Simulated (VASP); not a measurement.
# The crystal structure of FeSi

Fersilicite (FeSi) (space group P2₁3, No. 198); a = 4.406 Å. This is the relaxed structure, by PBEsol in VASP.

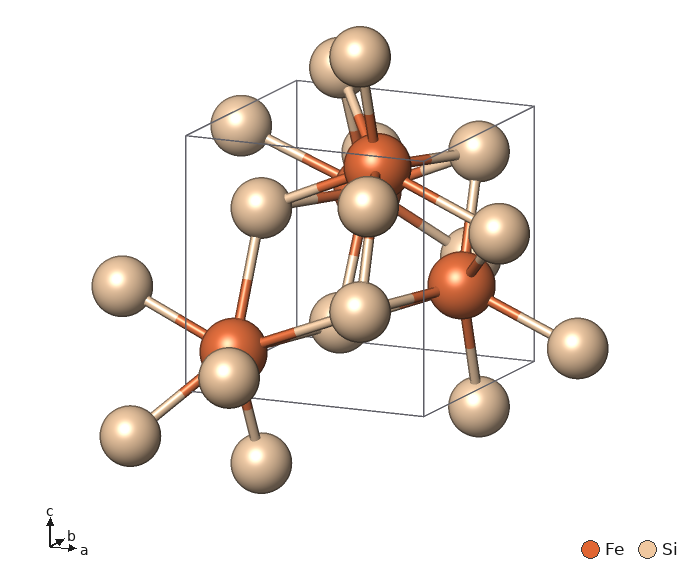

Thin lines mark the conventional cell. Atoms beyond the cell are drawn where they complete the neighbours of those inside.

Each Fe has seven Si neighbours, four at 2.26–2.29 Å and three at 2.47 Å. Each Si is bound to seven Fe. The bonds link all atoms into one three-dimensional net.

The conventional cell holds 4 formula units in 85.6 Å³, which makes a density of 6.52 g/cm³.

Cost of the run (VASP, cell relaxation, PBEsol, spin-polarised, FeSi, 8 atoms, k-mesh 8×8×8, cutoff 450 eV): 4.6 min of wall time on 8 MPI ranks of AMD EPYC 7R43 (Zen 3), shared host.
